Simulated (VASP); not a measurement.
# LaAsRuO with LDA: from relaxation to properties, part 7 of 8

Wanted: the relaxed cell of LaAsRuO and its properties. The start is a computed cell from the Materials Project.

VASP 6.6.1; LDA, no spin polarisation; plane waves and PAW (La, As, Ru_pv, O).

Still holding for the runs below: This run has no spin polarisation, although Ru can carry a moment. The k-mesh is coarse for a metal.

So far. Step 8 (Field gradients at the nuclei (LDA)): The largest gradient, -421.60 V/Å², sits on As3 and like sites; times the quadrupole moment of a nucleus that has one, it gives the coupling that NMR and NQR see. Step 9 (Volume scan with LDA, volume scale 0.94): The pressure here is 7.46 GPa.

## (10) Volume scan with LDA, volume scale 0.96

Input file INCAR:

```
SYSTEM = LaAsRuO
PREC = Accurate
ENCUT = 520
EDIFF = 1E-06
NELM = 100
ISMEAR = 0
SIGMA = 0.05
LREAL = .FALSE.
ALGO = Normal
GGA = CA
NBANDS = 44
LASPH = .TRUE.
LORBIT = 11
LWAVE = .FALSE.
LCHARG = .FALSE.
KPAR = 4
ISIF = 2
```

Input file POSCAR:

```
LaAsRuO
1.0
    4.0253688525      0.0000000000      0.0000000000
    0.0000000000      4.0253688525      0.0000000000
    0.0000000000      0.0000000000      8.5947982483
La As Ru O
2 2 2 2
Direct
    0.0000000000      0.5000000000      0.7903688671
    0.5000000000      0.0000000000      0.2096311329
    0.0000000000      0.5000000000      0.4321408285
    0.5000000000      0.0000000000      0.5678591715
    0.0000000000      0.0000000000      0.0000000000
    0.5000000000      0.5000000000      0.0000000000
    0.0000000000      0.0000000000      0.5000000000
    0.5000000000      0.5000000000      0.5000000000
```

Input file KPOINTS:

```
Automatic mesh
0
Gamma
6 6 3
0 0 0
```

Potentials, in the order of the species: La, As, Ru_pv and O (LDA family, release 64).

On the command line:

```
$ mpirun -np 4 vasp_std
```

The program printed:

```text
[... set-up lines as in an earlier step ...]
 entering main loop
       N       E                     dE             d eps       ncg     rms          rms(c)
DAV:   1     0.938386322655E+03    0.93839E+03   -0.31448E+04  1960   0.241E+03
DAV:   2     0.140317007055E+03   -0.79807E+03   -0.76970E+03  2016   0.500E+02
DAV:   3    -0.206756342835E+02   -0.16099E+03   -0.15508E+03  2560   0.234E+02
DAV:   4    -0.570398454680E+02   -0.36364E+02   -0.35125E+02  3216   0.764E+01
DAV:   5    -0.613646951510E+02   -0.43248E+01   -0.42490E+01  3296   0.280E+01    0.166E+01
DAV:   6    -0.583595308658E+02    0.30052E+01   -0.89151E+01  2800   0.230E+01    0.147E+01
DAV:   7    -0.569879290071E+02    0.13716E+01   -0.34947E+01  2960   0.295E+01    0.777E+00
DAV:   8    -0.561835940353E+02    0.80433E+00   -0.81570E+00  3232   0.139E+01    0.354E+00
DAV:   9    -0.561484594307E+02    0.35135E-01   -0.79915E-01  2952   0.430E+00    0.112E+00
DAV:  10    -0.561260356890E+02    0.22424E-01   -0.15090E-01  3088   0.240E+00    0.312E-01
DAV:  11    -0.561268772627E+02   -0.84157E-03   -0.21730E-02  3064   0.819E-01    0.239E-01
DAV:  12    -0.561265312633E+02    0.34600E-03   -0.27019E-03  3008   0.325E-01    0.462E-02
DAV:  13    -0.561265210849E+02    0.10178E-04   -0.45017E-04  3184   0.123E-01    0.222E-02
DAV:  14    -0.561265211181E+02   -0.33291E-07   -0.43995E-05  3176   0.409E-02    0.714E-03
DAV:  15    -0.561265210974E+02    0.20742E-07   -0.22585E-06  1608   0.102E-02
   1 F= -.56126521E+02 E0= -.56122946E+02  d E =-.715048E-02
```

It took 24 s on 4 MPI ranks of Intel Xeon 6975P-C (Granite Rapids), shared host; peak memory 1.1 GiB; 73 s of CPU time.

OUTCAR, selected parts (step 10):

```text
   ENCUT  =  520.0 eV  38.22 Ry    6.18 a.u.   7.48  7.48 15.98*2*pi/ulx,y,z

   NELECT =      72.0000    total number of electrons

 E-fermi :   8.8226

 k-point     1 :       0.0000    0.0000    0.0000
  band No.  band energies     occupation
    ...
     31       6.7225      2.00000
     32       7.7617      2.00000
     33       8.3329      2.00000
     34       8.3329      2.00000
     35       8.3721      2.00000
     36       9.1536      0.00000
     37      10.2685      0.00000
     38      10.5858      0.00000
     39      10.5858      0.00000
     40      10.9566      0.00000
    ...

  Total        4.5810162      4.5810162      3.0653431      0.0000000      0.0000000      0.0000000
  in kB       52.7017892     52.7017892     35.2648968      0.0000000      0.0000000      0.0000000
  external PRESSURE =      46.8894918 kB  Pullay stress =       0.0000000 kB

 POSITION                                       TOTAL-FORCE (eV/Angst)
 -----------------------------------------------------------------------------------
      0.00000      2.01268      6.79306         0.000000     -0.000000     -0.163148
      2.01268      0.00000      1.80174        -0.000000     -0.000000      0.163148
      0.00000      2.01268      3.71416        -0.000000     -0.000000     -0.321566
      2.01268      0.00000      4.88064        -0.000000      0.000000      0.321566
      0.00000      0.00000      0.00000        -0.000000     -0.000000      0.000000
      2.01268      2.01268      0.00000        -0.000000     -0.000000      0.000000
      0.00000      0.00000      4.29740        -0.000000     -0.000000      0.000000
      2.01268      2.01268      4.29740         0.000000      0.000000      0.000000
 -----------------------------------------------------------------------------------
    total drift:                                0.000000      0.000000      0.000000

  FREE ENERGIE OF THE ION-ELECTRON SYSTEM (eV)
  ---------------------------------------------------
  free  energy   TOTEN  =       -56.1265210974 eV

  energy  without entropy=      -56.1193706157  energy(sigma->0) =      -56.12294586

[... 5 parts as in an earlier step ...]

[... 11 further parts left out ...]
```

Numbers from this step:

```yaml
free_energy_toten: -56.1265 eV
energy_at_zero_smearing: -56.1229 eV
fermi_energy: 8.823 eV
pressure: 4.689 GPa
```

Force by atom:

```csv
atom,x (eV/Å),y (eV/Å),z (eV/Å),size
La1,0.000,0.000,-0.163,0.163
La2,0.000,0.000,0.163,0.163
As3,0.000,0.000,-0.322,0.322
As4,0.000,0.000,0.322,0.322
Ru5,0.000,0.000,0.000,0.000
Ru6,0.000,0.000,0.000,0.000
O7,0.000,0.000,0.000,0.000
O8,0.000,0.000,0.000,0.000
```

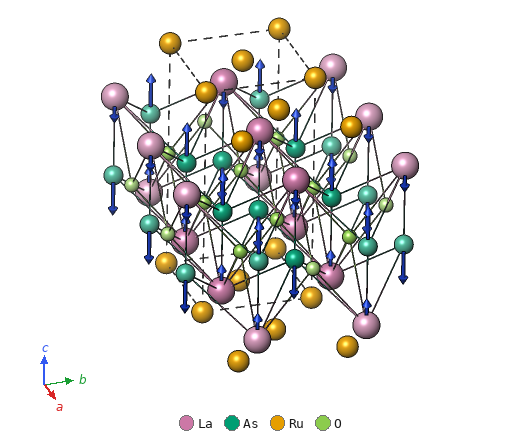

Force as arrows, the longest 0.322 eV/Å. 2×1×1 cells are drawn. Some periodic images of atoms are drawn too.

The pressure falls from 7.46 to 4.69 GPa.

## (11) Volume scan with LDA, volume scale 0.98

INCAR is that of step 10.

Changes to POSCAR since step 10:

```diff
@@ -2,5 +2,5 @@
 1.0
-    4.0253688525      0.0000000000      0.0000000000
-    0.0000000000      4.0253688525      0.0000000000
-    0.0000000000      0.0000000000      8.5947982483
+    4.0531308943      0.0000000000      0.0000000000
+    0.0000000000      4.0531308943      0.0000000000
+    0.0000000000      0.0000000000      8.6540745921
 La As Ru O
```

KPOINTS is that of step 10.

On the command line:

```
$ mpirun -np 4 vasp_std
```

The program printed:

```text
[... set-up lines as in an earlier step ...]
 entering main loop
       N       E                     dE             d eps       ncg     rms          rms(c)
DAV:   1     0.964759302509E+03    0.96476E+03   -0.31188E+04  1880   0.241E+03
DAV:   2     0.144584650834E+03   -0.82017E+03   -0.79353E+03  2008   0.505E+02
DAV:   3    -0.206975047831E+02   -0.16528E+03   -0.15951E+03  2596   0.237E+02
DAV:   4    -0.569379320862E+02   -0.36240E+02   -0.34898E+02  3192   0.781E+01
[...]
DAV:  13    -0.561902045482E+02    0.31518E-05   -0.32165E-04  3264   0.917E-02    0.221E-02
DAV:  14    -0.561902036919E+02    0.85632E-06   -0.33888E-05  3168   0.397E-02    0.649E-03
DAV:  15    -0.561902035670E+02    0.12486E-06   -0.17701E-06  1536   0.102E-02
   1 F= -.56190204E+02 E0= -.56186697E+02  d E =-.701341E-02
```

Wall time 24 s (4 MPI ranks); peak memory 1.1 GiB; 74 s of CPU time.

Parts of OUTCAR (step 11):

```text
  Total        2.1926898      2.1926898      1.4728241      0.0000000      0.0000000      0.0000000
  in kB       24.7107476     24.7107476     16.5981453      0.0000000      0.0000000      0.0000000
  external PRESSURE =      22.0065468 kB  Pullay stress =       0.0000000 kB

 POSITION                                       TOTAL-FORCE (eV/Angst)
 -----------------------------------------------------------------------------------
      0.00000      2.02657      6.83991         0.000000     -0.000000     -0.086784
      2.02657      0.00000      1.81416        -0.000000     -0.000000      0.086784
      0.00000      2.02657      3.73978         0.000000     -0.000000     -0.157279
      2.02657      0.00000      4.91430         0.000000      0.000000      0.157279
      0.00000      0.00000      0.00000         0.000000      0.000000      0.000000
      2.02657      2.02657      0.00000         0.000000     -0.000000      0.000000
      0.00000      0.00000      4.32704         0.000000      0.000000      0.000000
      2.02657      2.02657      4.32704         0.000000     -0.000000      0.000000
 -----------------------------------------------------------------------------------
    total drift:                                0.000000      0.000000      0.000000

  FREE ENERGIE OF THE ION-ELECTRON SYSTEM (eV)
  ---------------------------------------------------
  free  energy   TOTEN  =       -56.1902035670 eV

  energy  without entropy=      -56.1831901535  energy(sigma->0) =      -56.18669686

[... 1 part as in an earlier step ...]

[... 2 further parts left out ...]
[key lines of the parts left out:]
E-fermi :   8.5453
```

The pressure falls from 4.69 to 2.20 GPa.

The run ends at a pressure of 2.20 GPa, with forces up to 0.16 eV/Å.

## (12) Volume scan with LDA, volume scale 1

INCAR is that of step 11.

Changes to POSCAR since step 11:

```diff
@@ -2,5 +2,5 @@
 1.0
-    4.0531308943      0.0000000000      0.0000000000
-    0.0000000000      4.0531308943      0.0000000000
-    0.0000000000      0.0000000000      8.6540745921
+    4.0805177446      0.0000000000      0.0000000000
+    0.0000000000      4.0805177446      0.0000000000
+    0.0000000000      0.0000000000      8.7125498429
 La As Ru O
```

KPOINTS is that of step 11.

On the command line:

```
$ mpirun -np 4 vasp_std
```

The program printed:

```text
[... set-up lines as in an earlier step ...]
 entering main loop
       N       E                     dE             d eps       ncg     rms          rms(c)
[... 15 cycles as in an earlier step ...]
   1 F= -.56210993E+02 E0= -.56207876E+02  d E =-.623322E-02
```

It took 26 s on 4 MPI ranks; peak memory 1.1 GiB; 81 s of CPU time.

From OUTCAR (step 12):

```text
[... 6 parts as in an earlier step ...]

[... 1 further part left out ...]
[key lines of the parts left out:]
E-fermi :   8.2777
```

The pressure falls from 2.20 to -0.06 GPa, so it vanishes between these two volumes.

## (13) Volume scan with LDA, volume scale 1.02

INCAR is that of step 12.

Changes to POSCAR since step 12:

```diff
@@ -2,5 +2,5 @@
 1.0
-    4.0805177446      0.0000000000      0.0000000000
-    0.0000000000      4.0805177446      0.0000000000
-    0.0000000000      0.0000000000      8.7125498429
+    4.1075418285      0.0000000000      0.0000000000
+    0.0000000000      4.1075418285      0.0000000000
+    0.0000000000      0.0000000000      8.7702505300
 La As Ru O
```

KPOINTS is that of step 12.

On the command line:

```
$ mpirun -np 4 vasp_std
```

The program printed:

```text
[... set-up lines as in an earlier step ...]
 entering main loop
       N       E                     dE             d eps       ncg     rms          rms(c)
DAV:   1     0.962506263900E+03    0.96251E+03   -0.30909E+04  1872   0.236E+03
DAV:   2     0.147877487343E+03   -0.81463E+03   -0.78763E+03  2000   0.502E+02
DAV:   3    -0.188646434916E+02   -0.16674E+03   -0.16106E+03  2536   0.239E+02
DAV:   4    -0.569524606442E+02   -0.38088E+02   -0.36746E+02  3240   0.792E+01
[...]
DAV:  13    -0.561927583600E+02    0.14227E-04   -0.49588E-04  3168   0.118E-01    0.195E-02
DAV:  14    -0.561927598268E+02   -0.14668E-05   -0.41067E-05  3176   0.396E-02    0.870E-03
DAV:  15    -0.561927598334E+02   -0.66002E-08   -0.27710E-06  1856   0.134E-02
   1 F= -.56192760E+02 E0= -.56189978E+02  d E =-.556354E-02
```

It took 25 s on 4 MPI ranks; peak memory 1.2 GiB; 78 s of CPU time.

Parts of OUTCAR (step 13):

```text
  Total       -2.1408231     -2.1408231     -1.5467237      0.0000000      0.0000000      0.0000000
  in kB      -23.1801039    -23.1801039    -16.7473980      0.0000000      0.0000000      0.0000000
  external PRESSURE =     -21.0358686 kB  Pullay stress =       0.0000000 kB

 POSITION                                       TOTAL-FORCE (eV/Angst)
 -----------------------------------------------------------------------------------
      0.00000      2.05377      6.93173         0.000000      0.000000      0.082881
      2.05377      0.00000      1.83852        -0.000000      0.000000     -0.082881
      0.00000      2.05377      3.78998        -0.000000      0.000000      0.132110
      2.05377      0.00000      4.98027        -0.000000      0.000000     -0.132110
      0.00000      0.00000      0.00000        -0.000000     -0.000000     -0.000000
      2.05377      2.05377      0.00000         0.000000      0.000000     -0.000000
      0.00000      0.00000      4.38513        -0.000000     -0.000000     -0.000000
      2.05377      2.05377      4.38513        -0.000000      0.000000     -0.000000
 -----------------------------------------------------------------------------------
    total drift:                                0.000000     -0.000000     -0.000000

  FREE ENERGIE OF THE ION-ELECTRON SYSTEM (eV)
  ---------------------------------------------------
  free  energy   TOTEN  =       -56.1927598334 eV

  energy  without entropy=      -56.1871962934  energy(sigma->0) =      -56.18997806

[... 1 part as in an earlier step ...]

[... 2 further parts left out ...]
[key lines of the parts left out:]
E-fermi :   8.0189
```

The pressure falls from -0.06 to -2.10 GPa.

The run ends at a pressure of -2.10 GPa, with forces up to 0.13 eV/Å.

## (14) Volume scan with LDA, volume scale 1.04

INCAR is that of step 13.

Changes to POSCAR since step 13:

```diff
@@ -2,5 +2,5 @@
 1.0
-    4.1075418285      0.0000000000      0.0000000000
-    0.0000000000      4.1075418285      0.0000000000
-    0.0000000000      0.0000000000      8.7702505300
+    4.1342149254      0.0000000000      0.0000000000
+    0.0000000000      4.1342149254      0.0000000000
+    0.0000000000      0.0000000000      8.8272018046
 La As Ru O
```

KPOINTS is that of step 13.

On the command line:

```
$ mpirun -np 4 vasp_std
```

The program printed:

```text
[... set-up lines as in an earlier step ...]
 entering main loop
       N       E                     dE             d eps       ncg     rms          rms(c)
DAV:   1     0.937186189127E+03    0.93719E+03   -0.30938E+04  1928   0.234E+03
DAV:   2     0.138781173585E+03   -0.79841E+03   -0.77320E+03  2040   0.495E+02
DAV:   3    -0.204656444907E+02   -0.15925E+03   -0.15370E+03  2512   0.228E+02
DAV:   4    -0.564898189775E+02   -0.36024E+02   -0.34524E+02  3248   0.780E+01
[...]
DAV:  13    -0.561393566251E+02   -0.38445E-05   -0.43282E-04  3128   0.101E-01    0.191E-02
DAV:  14    -0.561393570737E+02   -0.44862E-06   -0.37621E-05  2976   0.399E-02    0.876E-03
DAV:  15    -0.561393571263E+02   -0.52602E-07   -0.28679E-06  1696   0.121E-02
   1 F= -.56139357E+02 E0= -.56136455E+02  d E =-.580378E-02
```

Elapsed: 25 s, on 4 MPI ranks; peak memory 1.2 GiB.

OUTCAR, selected parts (step 14):

```text
  Total       -4.0917081     -4.0917081     -2.9573801      0.0000000     -0.0000000      0.0000000
  in kB      -43.4516301    -43.4516301    -31.4057065      0.0000000     -0.0000000      0.0000000
  external PRESSURE =     -39.4363222 kB  Pullay stress =       0.0000000 kB

 POSITION                                       TOTAL-FORCE (eV/Angst)
 -----------------------------------------------------------------------------------
      0.00000      2.06711      6.97675         0.000000      0.000000      0.173022
      2.06711      0.00000      1.85046        -0.000000     -0.000000     -0.173022
      0.00000      2.06711      3.81459         0.000000     -0.000000      0.259894
      2.06711      0.00000      5.01261         0.000000      0.000000     -0.259894
      0.00000      0.00000      0.00000         0.000000     -0.000000      0.000000
      2.06711      2.06711      0.00000        -0.000000      0.000000      0.000000
      0.00000      0.00000      4.41360        -0.000000      0.000000      0.000000
      2.06711      2.06711      4.41360         0.000000      0.000000      0.000000
 -----------------------------------------------------------------------------------
    total drift:                                0.000000     -0.000000     -0.000000

  FREE ENERGIE OF THE ION-ELECTRON SYSTEM (eV)
  ---------------------------------------------------
  free  energy   TOTEN  =       -56.1393571263 eV

  energy  without entropy=      -56.1335533480  energy(sigma->0) =      -56.13645524

[... 1 part as in an earlier step ...]

[... 2 further parts left out ...]
[key lines of the parts left out:]
E-fermi :   7.7687
```

The pressure falls from -2.10 to -3.94 GPa.

The run ends at a pressure of -3.94 GPa, with forces up to 0.26 eV/Å.

(Continued in part 8 of 8.)

[Lines on the potential files, build, host, timing and source positions are cut from VASP's logs without a mark.]

[Logs are printed without paths, hosts, clocks, repeated set-up lines and the standing remarks that a program may print on its own settings, such as how far it seeks lower states.]

[Hosts, paths, dates, database ids (printed as entryN), source tags and the programs' standing remarks are cut or masked in the printed files.]

[A measured line is paired with the nearest computed mode of its activity, which favours agreement.]

[In band tables of VASP the shares of atoms and orbitals are scaled to a sum of 1 inside the atoms' spheres.]
